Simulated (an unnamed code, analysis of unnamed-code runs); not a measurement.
# The interstitial V_i (tetrahedral) in Si (Fd-3m) at charge 0

Wanted: the geometry of V_i (tetrahedral) at charge 0 in Si (Fd-3m), and the states that it brings. We take a cell of 64 host atoms with 1 V put in.

Program: the unnamed code. Level of theory: plane-wave PAW DFT, PBE; relaxation and single points of a defect supercell. Results are calculated unless marked as measured.

## (1) Set-up

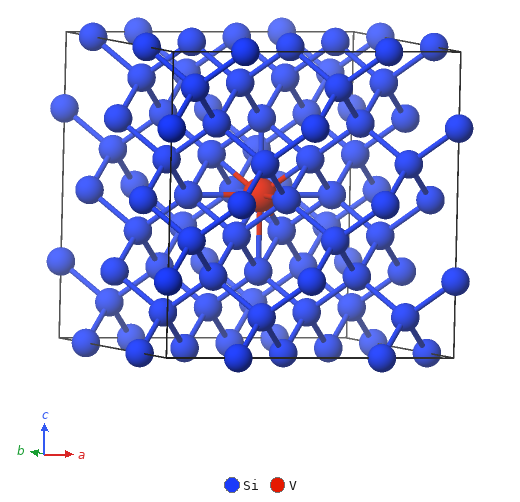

Start, viewed slightly off an axis; silicon blue, vanadium red. Some periodic images of atoms are drawn too.

The cell holds 65 atoms: 64 Si and 1 V. Cell: a = 10.940 Å, b = 10.940 Å, c = 10.940 Å, α = 90.0°, β = 90.0°, γ = 90.0°. It derives from Si (space group Fd-3m). Nearest the centre at fractional (0.500, 0.500, 0.750): V65 at 0.00 Å, Si31 at 2.37 Å, Si46 at 2.37 Å, Si61 at 2.37 Å, Si16 at 2.37 Å, Si49 at 2.73 Å, Si27 at 2.73 Å, Si42 at 2.73 Å.

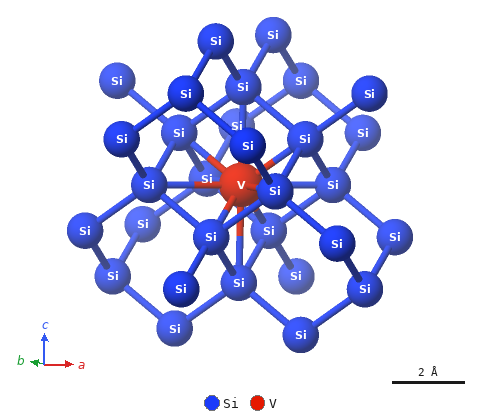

The atoms within 5 Å of the centre.

Screening for the image-charge correction: ε∞ = 12.98, ε0 = 12.98, from a response run on this crystal (DFPT, PBE) at that run's own cell.

The cell's shortest repeat is 10.9 Å.

Spin is on, and the cell's moment is fixed at 1 μB.

## (2) Geometry, PBE

Each atom starts 0.05 Å or so off its site in a random direction: a symmetric start keeps its symmetry, and would miss off-centre moves and Jahn–Teller distortions. Forces are taken at the zone centre alone. The electron count is odd, so at least one spin is unpaired; this run locks the moment at 1 μB.

q0_M1.relax_smeared/input.yaml reads:

```yaml
crystal:
  lattice:
    - [10.93964194, 0.0, 0.0]
    - [0.0, 10.93964194, 0.0]
    - [0.0, 0.0, 10.93964194]
  atoms:
    - { symbol: Si, position: [0.0, 0.0, 0.0] }
    - { symbol: Si, position: [0.0, 0.25, 0.25] }
    - { symbol: Si, position: [0.25, 0.0, 0.25] }
    - { symbol: Si, position: [0.25, 0.25, 0.0] }
    - { symbol: Si, position: [0.125, 0.125, 0.125] }
    - { symbol: Si, position: [0.125, 0.375, 0.375] }
    - { symbol: Si, position: [0.375, 0.125, 0.375] }
    - { symbol: Si, position: [0.375, 0.375, 0.125] }
    - { symbol: Si, position: [0.0, 0.0, 0.5] }
    - { symbol: Si, position: [0.0, 0.25, 0.75] }
    - { symbol: Si, position: [0.25, 0.0, 0.75] }
    - { symbol: Si, position: [0.25, 0.25, 0.5] }
    - { symbol: Si, position: [0.125, 0.125, 0.625] }
    - { symbol: Si, position: [0.125, 0.375, 0.875] }
    - { symbol: Si, position: [0.375, 0.125, 0.875] }
    - { symbol: Si, position: [0.375, 0.375, 0.625] }
    - { symbol: Si, position: [0.0, 0.5, 0.0] }
    - { symbol: Si, position: [0.0, 0.75, 0.25] }
    - { symbol: Si, position: [0.25, 0.5, 0.25] }
    - { symbol: Si, position: [0.25, 0.75, 0.0] }
    - { symbol: Si, position: [0.125, 0.625, 0.125] }
    - { symbol: Si, position: [0.125, 0.875, 0.375] }
    - { symbol: Si, position: [0.375, 0.625, 0.375] }
    - { symbol: Si, position: [0.375, 0.875, 0.125] }
    - { symbol: Si, position: [0.0, 0.5, 0.5] }
    - { symbol: Si, position: [0.0, 0.75, 0.75] }
    - { symbol: Si, position: [0.25, 0.5, 0.75] }
    - { symbol: Si, position: [0.25, 0.75, 0.5] }
    - { symbol: Si, position: [0.125, 0.625, 0.625] }
    - { symbol: Si, position: [0.125, 0.875, 0.875] }
    - { symbol: Si, position: [0.375, 0.625, 0.875] }
    - { symbol: Si, position: [0.375, 0.875, 0.625] }
    - { symbol: Si, position: [0.5, 0.0, 0.0] }
    - { symbol: Si, position: [0.5, 0.25, 0.25] }
    - { symbol: Si, position: [0.75, 0.0, 0.25] }
    - { symbol: Si, position: [0.75, 0.25, 0.0] }
    - { symbol: Si, position: [0.625, 0.125, 0.125] }
    - { symbol: Si, position: [0.625, 0.375, 0.375] }
    - { symbol: Si, position: [0.875, 0.125, 0.375] }
    - { symbol: Si, position: [0.875, 0.375, 0.125] }
    - { symbol: Si, position: [0.5, 0.0, 0.5] }
    - { symbol: Si, position: [0.5, 0.25, 0.75] }
    - { symbol: Si, position: [0.75, 0.0, 0.75] }
    - { symbol: Si, position: [0.75, 0.25, 0.5] }
    - { symbol: Si, position: [0.625, 0.125, 0.625] }
    - { symbol: Si, position: [0.625, 0.375, 0.875] }
    - { symbol: Si, position: [0.875, 0.125, 0.875] }
    - { symbol: Si, position: [0.875, 0.375, 0.625] }
    - { symbol: Si, position: [0.5, 0.5, 0.0] }
    - { symbol: Si, position: [0.5, 0.75, 0.25] }
    - { symbol: Si, position: [0.75, 0.5, 0.25] }
    - { symbol: Si, position: [0.75, 0.75, 0.0] }
    - { symbol: Si, position: [0.625, 0.625, 0.125] }
    - { symbol: Si, position: [0.625, 0.875, 0.375] }
    - { symbol: Si, position: [0.875, 0.625, 0.375] }
    - { symbol: Si, position: [0.875, 0.875, 0.125] }
    - { symbol: Si, position: [0.5, 0.5, 0.5] }
    - { symbol: Si, position: [0.5, 0.75, 0.75] }
    - { symbol: Si, position: [0.75, 0.5, 0.75] }
    - { symbol: Si, position: [0.75, 0.75, 0.5] }
    - { symbol: Si, position: [0.625, 0.625, 0.625] }
    - { symbol: Si, position: [0.625, 0.875, 0.875] }
    - { symbol: Si, position: [0.875, 0.625, 0.875] }
    - { symbol: Si, position: [0.875, 0.875, 0.625] }
    - { symbol: V, position: [0.5, 0.5, 0.750332], spin: 1.0 }
  host:
    repeats: [2, 2, 2]
    atoms:
      - { symbol: Si, position: [0.0, 0.0, 0.0] }
      - { symbol: Si, position: [0.0, 0.5, 0.5] }
      # ... 6 more atoms of the perfect host
basis:
  ecutwfc: 420
  xc_grid: 2
hamiltonian:
  xc: pbe
kpoints:
  mp_grid: { grid: [1, 1, 1] }
magnetization:
  spin_polarized: true
  initial_magnetization: 1
  spin_locking: { lock_magnetization: hard }
scf:
  occupations: { method: fermi_dirac, width: 0.01 }
  max_iter: 100
output:
  forces: true
  charged_corrections:
    epsilon: 12.98
    static_epsilon: 12.98
    defect_position: [0.5, 0.5, 0.750332]
relax:
  f_tol: 0.01
  max_steps: 80
  random_displacement: { amplitude: 0.05, seed: 1978 }
checkpoint:
  write: "../q0_M1.relax_smeared.run"
  compress: false
  write_wavefunctions: true
  write_every: 100000
```

The run is started by

```bash
$ dft run input.yaml --threads 4 --pin off --max-ram 8478MiB --backend cpu --events-out ev --progress --plain --runs-dir out
```

Numbers of over 12 decimals in the logs are rounded to 6 here.

The log of the run:

```text
[... repeated set-up lines and file paths are left out, and long positions are rounded to six places ...]
Engine: dft, aarch64-unknown-linux-gnu
Pseudopotentials: kind: paw
Pseudopotential: Si, paw, valence charge 4, recommended cutoff 420 eV (normal), Si.paw
Pseudopotential: V, paw, valence charge 13, recommended cutoff 420 eV (normal), V.paw
Functional definition: PBE
  parameter kappa = 0.804
  parameter beta = 0.066725
  exchange = pbe_x(kappa = kappa, mu = beta*pi^2/3)
  correlation = pbe_c(beta = beta)
Crystal: 65 atoms, lattice volume = 1309.210 Å³
Basis set: ecut = 420 eV, 25677 PW (Γ), exchange–correlation on 150×150×150 points (8 copies of the dense FFT grid, shifted against one another)
Bands: 200, of which v1, the nominal top of the filled ones, is band 135 counted from 1 (134 counted from 0)
Symmetry: 1 space group operations
k-points: 1
Non-local potential: Si, projectors of the file, l = 0: 2, l = 1: 2, l = 2: 2
Non-local potential: V, projectors of the file, l = 0: 3, l = 1: 2, l = 2: 3, l = 3: 1
PAW form: soft (Blöchl's): semilocal exchange-correlation on the pseudo side does not see the compensation charge
PAW one-centre angular grid: Si, 110 points (default); XC on 64 Gauss nodes
PAW one-centre angular grid: V, 590 points (default); XC on 64 Gauss nodes
Initial density: superposition of atomic densities (chi_scale 0.1, normalization cell)
Starting moments: Σ|m| = 1 μB on 1 of 65 sites
Initial wavefunctions: pseudopotential atomic-orbital guess
Functional: x = pbe(κ = 0.804, μ = 0.219515), c = pbe(β = 0.066725)
SCF iter   1: F=—  HF=-43601.102577 eV  |F-HF|=—  |Δ(HF+E_count)|=         —  Δρ=2.37e-2 (↑2.37e-2 ↓2.32e-2)  dr2=2.73e1  dr2_m=5.05e-2  M=1.000 μB ∫|m|=1.320 μB  β_m=0.30  ethr=3.10e-3  ⟨swp⟩=6.0  Hψ=1797  notcnv=0  defer=83
preconditioner: auto → Kerker (q_TF=auto, 2.096 Å⁻¹)  [metal: Δε(μ)=0.013 eV  Ē_g=7.965 eV  σ=0.010 eV  W_gap=0.30  n_scr=202 (ndim 8)  ℏωp=16.6 eV  f_vac=0.000  D(μ)=56.53/eV (n_scr^D=460)]
spin=Collinear: Kerker preconditioning applied to the charge; magnetization (m = ρ↑ − ρ↓) channel mixes plain (no charge-response kernel on spin).
SCF iter   2: F=—  HF=-43598.738069 eV  |F-HF|=—  |Δ(HF+E_count)|=    2.36e0  Δρ=1.80e-2 (↑1.80e-2 ↓1.80e-2)  dr2=1.77e1  dr2_m=2.63e-2  M=1.000 μB ∫|m|=1.372 μB  β_m=0.65  ethr=3.10e-3  ⟨swp⟩=2.0  Hψ=464  notcnv=0  defer=93
SCF iter   3: F=—  HF=-43595.798859 eV  |F-HF|=—  |Δ(HF+E_count)|=    2.94e0  Δρ=6.30e-3 (↑6.30e-3 ↓4.23e-3)  dr2=1.58e0  dr2_m=2.11e-2  M=1.000 μB ∫|m|=1.486 μB  β_m=0.59  ethr=3.10e-3  ⟨swp⟩=3.0  Hψ=704  notcnv=0  defer=112
SCF iter   4: F=—  HF=-43595.694905 eV  |F-HF|=—  |Δ(HF+E_count)|=   1.04e-1  Δρ=2.20e-3 (↑2.20e-3 ↓1.79e-3)  dr2=4.22e-1  dr2_m=8.58e-3  M=1.000 μB ∫|m|=1.471 μB  β_m=0.79  ethr=5.87e-4  ⟨swp⟩=2.0  Hψ=748  notcnv=0  defer=112
SCF iter   5: F=—  HF=-43595.879518 eV  |F-HF|=—  |Δ(HF+E_count)|=   1.85e-1  Δρ=1.10e-3 (↑1.10e-3 ↓5.24e-4)  dr2=6.68e-2  dr2_m=1.78e-3  M=1.000 μB ∫|m|=1.364 μB  β_m=0.90  ethr=1.57e-4  ⟨swp⟩=2.0  Hψ=686  notcnv=0  defer=112
SCF iter   6: F=—  HF=-43595.899258 eV  |F-HF|=—  |Δ(HF+E_count)|=         —  Δρ=8.22e-4 (↑8.09e-4 ↓8.22e-4)  dr2=4.37e-3  dr2_m=7.51e-3  M=1.000 μB ∫|m|=1.255 μB  β_m=0.90  ethr=2.48e-5  ⟨swp⟩=2.5  Hψ=568  notcnv=0  defer=112
SCF iter   7: F=—  HF=-43595.900683 eV  |F-HF|=—  |Δ(HF+E_count)|=   1.42e-3  Δρ=5.56e-4 (↑6.78e-5 ↓5.56e-4)  dr2=8.28e-3  dr2_m=9.60e-4  M=1.000 μB ∫|m|=1.217 μB  β_m=0.95  ethr=1.62e-6  ⟨swp⟩=2.5  Hψ=693  notcnv=0  defer=112
SCF iter   8: F=—  HF=-43595.902063 eV  |F-HF|=—  |Δ(HF+E_count)|=   1.38e-3  Δρ=1.08e-4 (↑8.26e-5 ↓1.08e-4)  dr2=1.15e-3  dr2_m=9.03e-6  M=1.000 μB ∫|m|=1.196 μB  β_m=0.97  ethr=1.62e-6  ⟨swp⟩=2.0  Hψ=686  notcnv=0  defer=112
SCF iter   9: F=—  HF=-43595.902130 eV  |F-HF|=—  |Δ(HF+E_count)|=   6.73e-5  Δρ=5.35e-5 (↑5.35e-5 ↓4.63e-5)  dr2=2.45e-4  dr2_m=2.21e-6  M=1.000 μB ∫|m|=1.194 μB  β_m=0.99  ethr=4.29e-7  ⟨swp⟩=2.0  Hψ=670  notcnv=0  defer=112
SCF iter  10: F=—  HF=-43595.902166 eV  |F-HF|=—  |Δ(HF+E_count)|=   3.59e-5  Δρ=1.96e-5 (↑8.92e-6 ↓1.96e-5)  dr2=1.99e-5  dr2_m=1.72e-6  M=1.000 μB ∫|m|=1.194 μB  β_m=0.99  ethr=9.09e-8  ⟨swp⟩=2.0  Hψ=670  notcnv=0  defer=112
SCF iter  11: F=—  HF=-43595.902168 eV  |F-HF|=—  |Δ(HF+E_count)|=   2.39e-6  Δρ=6.32e-6 (↑3.27e-6 ↓6.32e-6)  dr2=1.64e-6  dr2_m=1.92e-7  M=1.000 μB ∫|m|=1.193 μB  β_m=1.00  ethr=7.42e-9  ⟨swp⟩=2.0  Hψ=669  notcnv=0  defer=112
SCF iter  12: F=—  HF=-43595.902168 eV  |F-HF|=—  |Δ(HF+E_count)|=   3.25e-7  Δρ=2.50e-6 (↑1.49e-6 ↓2.50e-6)  dr2=2.69e-7  dr2_m=1.83e-8  M=1.000 μB ∫|m|=1.193 μB  β_m=0.98  ethr=6.10e-10  ⟨swp⟩=2.0  Hψ=670  notcnv=0  defer=112
SCF iter  13: F=-43595.902168 eV  HF=-43595.902169 eV  |F-HF|=2.69e-7  |Δ(HF+E_count)|=   4.63e-8  Δρ=2.06e-6 (↑1.40e-6 ↓2.06e-6)  dr2=2.90e-7  dr2_m=2.66e-9  M=1.000 μB ∫|m|=1.193 μB  ethr=9.99e-11  ⟨swp⟩=1.0  Hψ=1078  notcnv=0
SCF 1 converged in 13 iterations: F = -43595.902168 eV  dr2 = 2.90e-7
  greatest PAW one-centre occupation: 0.999 electrons in one spin orbital (limit 2), on the V atom at site 64 (counted from 0), in its partial waves of l = 0
relax step   1: F+E_penalty+E_count = -43595.90216826 eV  Δ(F+E_penalty+E_count) = +0.000e0 eV  max|allowed force component| = 1.096e0 eV/Å  Δτ_max = 0.0000 Å  (13 SCF iters, dr2 threshold 2.50e-6 eV, accepted)
[... the SCF cycles and remarks between the steps are left out from here to the last step ...]
relax step   2: F+E_penalty+E_count = -43596.81708043 eV  Δ(F+E_penalty+E_count) = -9.149e-1 eV  max|allowed force component| = 3.531e-1 eV/Å  Δτ_max = 0.0901 Å  (8 SCF iters, dr2 threshold 7.51e-5 eV, accepted)
relax step   3: F+E_penalty+E_count = -43596.79639611 eV  Δ(F+E_penalty+E_count) = +2.068e-2 eV  max|allowed force component| = 7.389e-1 eV/Å  Δτ_max = 0.1228 Å  (8 SCF iters, dr2 threshold 7.79e-6 eV, rejected (line search))
relax step   4: F+E_penalty+E_count = -43596.91120870 eV  Δ(F+E_penalty+E_count) = -9.413e-2 eV  max|allowed force component| = 7.103e-2 eV/Å  Δτ_max = 0.0453 Å  (9 SCF iters, accepted)
relax step   5: F+E_penalty+E_count = -43596.86179555 eV  Δ(F+E_penalty+E_count) = +4.941e-2 eV  max|allowed force component| = 2.874e-1 eV/Å  Δτ_max = 0.0694 Å  (9 SCF iters, dr2 threshold 3.15e-7 eV, rejected (line search))
relax step   6: F+E_penalty+E_count = -43596.91644864 eV  Δ(F+E_penalty+E_count) = -5.240e-3 eV  max|allowed force component| = 3.863e-2 eV/Å  Δτ_max = 0.0126 Å  (9 SCF iters, accepted)
relax step   7: F+E_penalty+E_count = -43596.91236466 eV  Δ(F+E_penalty+E_count) = +4.084e-3 eV  max|allowed force component| = 8.924e-2 eV/Å  Δτ_max = 0.0388 Å  (9 SCF iters, rejected (line search))
relax step   8: F+E_penalty+E_count = -43596.92028098 eV  Δ(F+E_penalty+E_count) = -3.832e-3 eV  max|allowed force component| = 2.531e-2 eV/Å  Δτ_max = 0.0137 Å  (9 SCF iters, accepted)
relax step   9: F+E_penalty+E_count = -43596.91850707 eV  Δ(F+E_penalty+E_count) = +1.774e-3 eV  max|allowed force component| = 4.868e-2 eV/Å  Δτ_max = 0.0244 Å  (8 SCF iters, dr2 threshold 1.89e-7 eV, rejected (line search))
relax step  10: F+E_penalty+E_count = -43596.92163408 eV  Δ(F+E_penalty+E_count) = -1.353e-3 eV  max|allowed force component| = 9.690e-3 eV/Å  Δτ_max = 0.0090 Å  (8 SCF iters, accepted)
SCF iter   1: F=—  HF=-43596.922330 eV  |F-HF|=—  |Δ(HF+E_count)|=         —  Δρ=1.34e-4 (↑1.04e-4 ↓1.34e-4)  dr2=5.46e-4  dr2_m=3.49e-5  M=1.000 μB ∫|m|=1.340 μB  β_m=0.65  ethr=1.85e-6  ⟨swp⟩=5.0  Hψ=949  notcnv=0  defer=112
SCF iter   2: F=—  HF=-43596.921673 eV  |F-HF|=—  |Δ(HF+E_count)|=   6.57e-4  Δρ=6.27e-5 (↑4.28e-5 ↓6.27e-5)  dr2=7.51e-5  dr2_m=8.96e-6  M=1.000 μB ∫|m|=1.340 μB  β_m=0.65  ethr=2.03e-7  ⟨swp⟩=1.5  Hψ=528  notcnv=0  defer=112
SCF iter   3: F=—  HF=-43596.921684 eV  |F-HF|=—  |Δ(HF+E_count)|=   1.18e-5  Δρ=1.97e-5 (↑9.92e-6 ↓1.97e-5)  dr2=5.06e-6  dr2_m=1.48e-6  M=1.000 μB ∫|m|=1.340 μB  β_m=0.77  ethr=2.79e-8  ⟨swp⟩=2.0  Hψ=668  notcnv=0  defer=112
SCF iter   4: F=—  HF=-43596.921688 eV  |F-HF|=—  |Δ(HF+E_count)|=   3.42e-6  Δρ=6.61e-6 (↑3.41e-6 ↓6.61e-6)  dr2=4.43e-7  dr2_m=2.47e-7  M=1.000 μB ∫|m|=1.340 μB  β_m=0.88  ethr=1.88e-9  ⟨swp⟩=2.0  Hψ=669  notcnv=0  defer=112
SCF iter   5: F=—  HF=-43596.921688 eV  |F-HF|=—  |Δ(HF+E_count)|=   6.41e-7  Δρ=1.88e-6 (↑1.51e-6 ↓1.88e-6)  dr2=9.62e-8  dr2_m=2.09e-8  M=1.000 μB ∫|m|=1.340 μB  β_m=0.94  ethr=1.65e-10  ⟨swp⟩=3.0  Hψ=679  notcnv=0  defer=112
iter 6 did not close the SCF: its close was put off for a magnetic moment that had not settled (scf_convergence_deferred on its scf_iter line)
SCF iter   6: F=-43596.921688 eV  HF=-43596.921689 eV  |F-HF|=2.48e-8  |Δ(HF+E_count)|=   6.46e-8  Δρ=7.86e-7 (↑7.86e-7 ↓6.75e-7)  dr2=2.94e-8  dr2_m=8.40e-10  M=1.000 μB ∫|m|=1.340 μB  β_m=0.88  ethr=3.57e-11  ⟨swp⟩=3.0  Hψ=1305  notcnv=0
SCF iter   7: F=-43596.921688 eV  HF=-43596.921689 eV  |F-HF|=2.11e-8  |Δ(HF+E_count)|=  5.38e-10  Δρ=4.86e-7 (↑4.86e-7 ↓4.55e-7)  dr2=2.28e-8  dr2_m=6.40e-11  M=1.000 μB ∫|m|=1.340 μB  ethr=1.09e-11  ⟨swp⟩=2.0  Hψ=1148  notcnv=0
SCF 11 converged in 7 iterations: F = -43596.921688 eV  dr2 = 2.28e-8
relax step  11: F+E_penalty+E_count = -43596.92168849 eV  Δ(F+E_penalty+E_count) = -5.441e-5 eV  max|allowed force component| = 6.644e-3 eV/Å  Δτ_max = 0.0049 Å  (7 SCF iters, accepted)
NSCF: frozen V_eff on 1 k-points
the band table was solved once a step of the walk had ended and its energy, with any forces and stress, was formed, with the checks that follow a solve (2196 applications of the Hamiltonian). They found nothing against the state; [...]
SCF converged after 7 iterations
Stability checked in part: among states of this total moment the steps that led to this state did not find it unstable. No probe was made; neither looks for a lower state of another moment (fixed_total_moment; see scf.lower_state_search)
Magnetization: 1.0000 μB (135.0000 up, 134.0000 down)
Absolute magnetization: 1.3470 μB (∫|ρ↑−ρ↓|, with the PAW one-centre terms)
Spin contamination: 0.0157 ħ² per cell (⟨S²⟩ above its minimum at these occupations)
Per-site moments (μB) at R_I (Å): [(0.00139001, 0.976938), (0.00516297, 0.976940), (0.0051679, 0.976966), [... 62 left out ...]
Free energy (F): -43596.921688 eV
Harris-Foulkes:  -43596.921689 eV  (|F-HF|=2.11e-8)
Internal energy: -43596.921637 eV  (E = F + TS)
E sigma→0 (E₀):  -43596.921663 eV
Entropy (-TS):   -0.000052 eV (-0.001 meV/atom)
Fermi energy:    6.495955 (↑ 6.618590, ↓ 6.491097) eV
--- Per-component energies (eV) ---
  E_band       = 33.498048
  E_kinetic    = 2925.610022
  E_local      = -4337.498521  (includes V_loc(G=0)·N_el)
  E_nonlocal   = 1607.575696
  E_hartree    = 1675.397969
  E_xc         = -3657.161739
  E_vxc        = -3150.846847  (∫ρ·V_xc dr)
  E_paw        = -33935.068443  (= ΣΔE_a)
  E_vpaw       = -362.148861  (= ΣTr[D̂ρ^β])
  E_aug_tail   = 0.000660  (compensation charges beyond the density's cutoff)
  E_ewald      = -7875.777280
  E_smearing   = -0.000052  (= −TS)
  E_closure    = -0.000000  (closes the sum)
  Σ components = -43596.921688   (vs F -43596.921688, Δ=0.00e0)
--- Forces (eV/Å), atoms counted from 1 ---
  atom   1  Si     0.00375705     0.00120772    -0.00127913
  atom   2  Si    -0.00124281     0.00148293    -0.00348226
  [... 13 atoms left out ...]
  atom  16  Si    -0.00182421    -0.00075033     0.00324606
  [... 10 atoms left out ...]
  atom  27  Si    -0.00503333     0.00239087     0.00129624
  [... 3 atoms left out ...]
  atom  31  Si    -0.00484157    -0.00038522     0.00150411
  [... 10 atoms left out ...]
  atom  42  Si     0.00223229    -0.00483829     0.00051517
  [... 3 atoms left out ...]
  atom  46  Si    -0.00021638    -0.00391402     0.00170609
  [... 2 atoms left out ...]
  atom  49  Si     0.00033723     0.00056261     0.00025680
  [... 8 atoms left out ...]
  atom  58  Si     0.00147181    -0.00194841    -0.00167387
  atom  59  Si    -0.00234207     0.00124354    -0.00174409
  [... 1 atom left out ...]
  atom  61  Si     0.00213845     0.00340445    -0.00106294
  [... 3 atoms left out ...]
  atom  65  V      0.00590147     0.00664405    -0.00078444
  max |Σ_I F_I| component: 2.49e-6 eV/Å
--- Band table (eV) ---
  k-point 0 ↑: bands = ["-57.6505", "-31.6698", "-31.5196", "-31.5168", [... 192 left out ...] "10.9247", "10.9461", "10.9533", "10.9535"]
  k-point 0 ↓: bands = ["-57.3208", "-31.2508", "-31.2501", "-31.2267", [... 192 left out ...] "10.9368", "10.9498", "10.9622", "10.9623"]
--- Relaxed structure (11 steps of the walk, 7 accepted, 0 SCFs on fresh bases) ---
  F+E_penalty+E_count = -43596.92168849 eV   max|allowed force component| = 6.644e-3 eV/Å
  atoms:
    - { symbol: Si, position: [0.000280, 0.000225, -0.000459] }
    - { symbol: Si, position: [-0.000481, 0.250566, 0.248303] }
    [... 13 atoms left out ...]
    - { symbol: Si, position: [0.370590, 0.370475, 0.619259] }
    [... 10 atoms left out ...]
    - { symbol: Si, position: [0.251065, 0.499065, 0.747949] }
    [... 3 atoms left out ...]
    - { symbol: Si, position: [0.376144, 0.629079, 0.877920] }
    [... 10 atoms left out ...]
    - { symbol: Si, position: [0.499152, 0.250956, 0.747971] }
    [... 3 atoms left out ...]
    - { symbol: Si, position: [0.629167, 0.376037, 0.877917] }
    [... 2 atoms left out ...]
    - { symbol: Si, position: [0.500478, 0.500381, 0.004089] }
    [... 8 atoms left out ...]
    - { symbol: Si, position: [0.500440, 0.755250, 0.749301] }
    - { symbol: Si, position: [0.755348, 0.500346, 0.749305] }
    [... 1 atom left out ...]
    - { symbol: Si, position: [0.629031, 0.628922, 0.624924] }
    [... 3 atoms left out ...]
    - { symbol: V, position: [0.499810, 0.499710, 0.748686] }
```

It took 3.3 min on 4 threads of Arm Neoverse V2, shared host; peak memory 1.8 GiB.

(Part 1 of 2 ends here.)

[Logs are printed without paths, hosts, clocks, repeated set-up lines and the standing remarks that a program may print on its own settings, such as how far it seeks lower states.]

[Hosts, paths, dates, database ids (printed as entryN), source tags and the programs' standing remarks are cut or masked in the printed files.]

[A defect's name tells the site on which it was built; relaxed atoms can leave that site.]

[For some hosts the program warned that the k-mesh of the response run may be too coarse for force constants and the static dielectric constant; such warnings are not shown here.]
